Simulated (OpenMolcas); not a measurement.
## Run report: Ar⁵⁺, multiconfigurational calculation

- system: Ar⁵⁺.
- method: state-averaged SS-RASPT2, IPEA shift 0.25, imaginary shift 0.3 hartree, closed shells 2s 2p 3s correlated, active space 1 electron in the shells 3p 3d 4s; RAS3 3d 4s with at most 1 electron, basis ANO-RCC, DKH2 scalar Hamiltonian, spin-orbit coupling by RASSI with atomic mean-field integrals (OpenMolcas)

### The input
```
&GATEWAY
Coord
1

Ar 0.0 0.0 0.0
Basis=ANO-RCC
Group=XYZ
NoMove
AngMom=0.0 0.0 0.0
AMFI
&SEWARD
&RASSCF
FileOrb=start.orb
Symmetry=2
Spin=2
nActEl=1 0 1
Inactive=3 3
Ras2=0 3
Ras3=6 0
CIRoot=3 3 1
SDav=3
CIMx=300
Iter=120 100
PrWF=0.3
OrbListing=Nothing
MaxOrb=0
Thrs=2.0e-7 1.0e-1 5.0e-4
Atom
>>> COPY $Project.JobIph JOB001
&RASSCF
FileOrb=start.orb
Symmetry=1
Spin=2
nActEl=1 0 1
Inactive=3 3
Ras2=0 3
Ras3=6 0
CIRoot=5 5 1
SDav=6
CIMx=300
Iter=120 100
PrWF=0.3
OrbListing=Nothing
MaxOrb=0
Thrs=2.0e-7 1.0e-1 5.0e-4
Atom
>>> COPY $Project.JobIph JOB002
&RASSI
NrOfJobIphs=2 3 5
1 2 3
1 2 3 4 5
IphNames
JOB001
JOB002
EJob
SpinOrbit
DIPRint=1.0
SOCoupling=1000.0
Subsets=2
MEES
Property=10
'ANGMOM' 1 'ANGMOM' 2 'ANGMOM' 3 'MLTPL  1' 1 'MLTPL  1' 2 'MLTPL  1' 3
'AMFI' 1 'AMFI' 2 'AMFI' 3 'MLTPL  2' 6
SOProperty=3
'ANGMOM' 1 'ANGMOM' 2 'ANGMOM' 3
>>> COPY JOB001 $Project.JobIph
&CASPT2
Multistate=3 1 2 3
Frozen=1 0
IPEA=0.25
Imaginary=0.3
MaxIter=60
WThr=0.0 0.3 0.05
PrWF=0.5
NoMix
>>> COPY JOB002 $Project.JobIph
&CASPT2
Multistate=5 1 2 3 4 5
Frozen=1 0
IPEA=0.25
Imaginary=0.3
MaxIter=60
WThr=0.0 0.3 0.05
PrWF=0.5
NoMix
```

The file start.orb holds starting orbitals from an earlier step. A driver script formed the levels outside the program, from RASSI's spin-orbit matrix and the CASPT2 energies (for multi-state variants, the effective Hamiltonian), averaged over the components of each term or state. The log and the time are those of the CASPT2 step.

Hardware: 1 thread of Intel Xeon @ 2.50GHz (Skylake/Cascade Lake), 128 GiB of memory available, shared host.

Run as:
```bash
OMP_NUM_THREADS=1 MOLCAS_MEM=2252 MOLCAS_PROJECT=a pymolcas a.inp > a.log  # once for each step of the input, in one work folder
```

### Output (extracts)
```
--- CASPT2 ---
Orbital specifications:
      -----------------------

      Symmetry species                           1   2
                                                ag  au
      Frozen orbitals                            1   0
      Inactive orbitals                          2   3
      Active orbitals                            6   3
      Secondary orbitals                        42  43
      Deleted orbitals                           0   0
      Number of basis functions                 51  49
Type of calculation                        MS-CASPT2
      Fock operator                              state-specific
      IPEA shift                                 0.25
      Real shift                                 0.00
      Imaginary shift                            0.30
      The input orbitals will be transformed to quasi-canonical
Reference energy:        -520.8020149564
      E2 (Non-variational):      -0.2394258579
      Shift correction:          -0.0007258824
      E2 (Variational):          -0.2401517404
      Total energy:            -521.0421666968
      Residual norm:              0.0000001972
      Reference weight:           0.97356
      Contributions to the CASPT2 correlation energy
      Active & Virtual Only:         -0.0000000000
      One Inactive Excited:          -0.0477194287
      Two Inactive Excited:          -0.1917064293
Reference energy:        -520.8020149564
      E2 (Non-variational):      -0.2394258579
      Shift correction:          -0.0007258824
      E2 (Variational):          -0.2401517404
      Total energy:            -521.0421666968
      Residual norm:              0.0000001972
      Reference weight:           0.97356
      Contributions to the CASPT2 correlation energy
      Active & Virtual Only:         -0.0000000000
      One Inactive Excited:          -0.0477194287
      Two Inactive Excited:          -0.1917064293
::    CASPT2 Root  1     Total energy:   -521.04216670
::    CASPT2 Root  2     Total energy:   -521.04216670
::    CASPT2 Root  3     Total energy:   -521.04216670
::    MS-CASPT2 Root  1     Total energy:   -521.04216670
::    MS-CASPT2 Root  2     Total energy:   -521.04216670
::    MS-CASPT2 Root  3     Total energy:   -521.04216670
--- CASPT2 ---
Orbital specifications:
      -----------------------

      Symmetry species                           1   2
                                                ag  au
      Frozen orbitals                            1   0
      Inactive orbitals                          2   3
      Active orbitals                            6   3
      Secondary orbitals                        42  43
      Deleted orbitals                           0   0
      Number of basis functions                 51  49
Type of calculation                        MS-CASPT2
      Fock operator                              state-specific
      IPEA shift                                 0.25
      Real shift                                 0.00
      Imaginary shift                            0.30
      The input orbitals will be transformed to quasi-canonical
Reference energy:        -519.8389081639
      E2 (Non-variational):      -0.2829976418
      Shift correction:          -0.0083043258
      E2 (Variational):          -0.2913019676
      Total energy:            -520.1302101315
      Residual norm:              0.0000005372
      Reference weight:           0.92810
      Contributions to the CASPT2 correlation energy
      Active & Virtual Only:         -0.0000000001
      One Inactive Excited:          -0.0743096253
      Two Inactive Excited:          -0.2086880165
Reference energy:        -519.8389081639
      E2 (Non-variational):      -0.2830399190
      Shift correction:          -0.0083074076
      E2 (Variational):          -0.2913473266
      Total energy:            -520.1302554905
      Residual norm:              0.0000005343
      Reference weight:           0.92807
      Contributions to the CASPT2 correlation energy
      Active & Virtual Only:         -0.0000000001
      One Inactive Excited:          -0.0743547313
      Two Inactive Excited:          -0.2086851877
::    CASPT2 Root  1     Total energy:   -520.13021013
::    CASPT2 Root  2     Total energy:   -520.13025549
::    CASPT2 Root  3     Total energy:   -520.13022098
::    CASPT2 Root  4     Total energy:   -520.13022808
::    CASPT2 Root  5     Total energy:   -520.13021734
::    MS-CASPT2 Root  1     Total energy:   -520.13026792
::    MS-CASPT2 Root  2     Total energy:   -520.13024828
::    MS-CASPT2 Root  3     Total energy:   -520.13023762
::    MS-CASPT2 Root  4     Total energy:   -520.13019488
::    MS-CASPT2 Root  5     Total energy:   -520.13018332
```

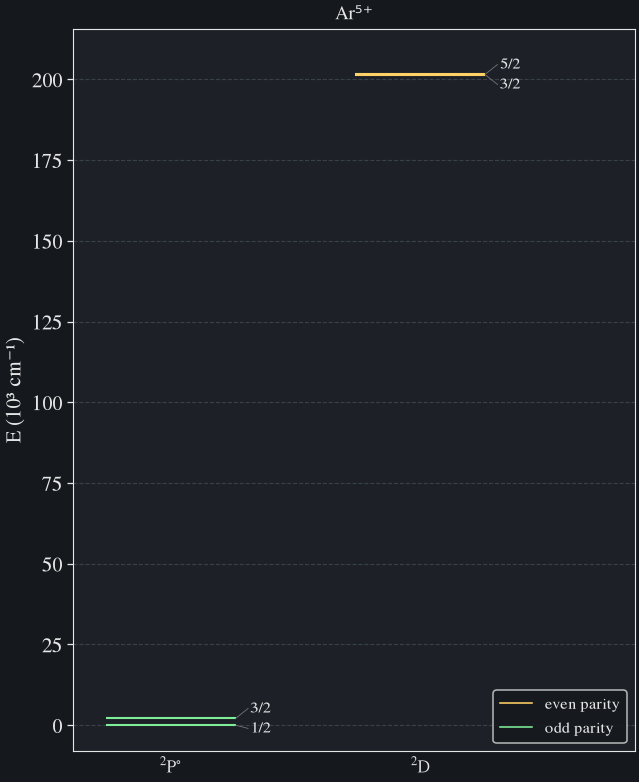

*Level diagram of Ar⁵⁺.*

The lowest level is 3p ²P°₁/₂. The first excited level, 3p ²P°₃/₂, lies at 2,080 cm⁻¹. Among those computed, the lowest level of opposite parity, 3d ²D₃/₂, is at 201,000 cm⁻¹. The leading LS term holds 100 % of a level on average. The ground level has g = 0.666. Spin-orbit coupling puts the ground level 1,390 cm⁻¹ below the lowest spin-free term.

```tsv
Configuration	Level	E (cm⁻¹)
3p	²P°₁/₂	0
3p	²P°₃/₂	2,082
3d	²D₃/₂	201,500
3d	²D₅/₂	201,600
```

### Results in brief

| quantity | value |
| --- | --- |
| outcome | converged |
| lowest level | 3p ²P°₁/₂ |
| first excited level | 3p ²P°₃/₂, 2,082 cm⁻¹ (measured: 2,208) |
| energy of the lowest spin-free term | −521.04217 hartree |
| energy of the lowest spin-orbit level | −521.04849 hartree |
| CASPT2 correlation energy | −0.2402 hartree |
| largest spread among components of a term | 10.0 cm⁻¹ |
| lowest reference weight | 0.928 |
| wall time | 9.6 s |

### Remarks

The run is of multi-state type; this report uses its single-state energies. To bear in mind: only configurations of the active space are included.
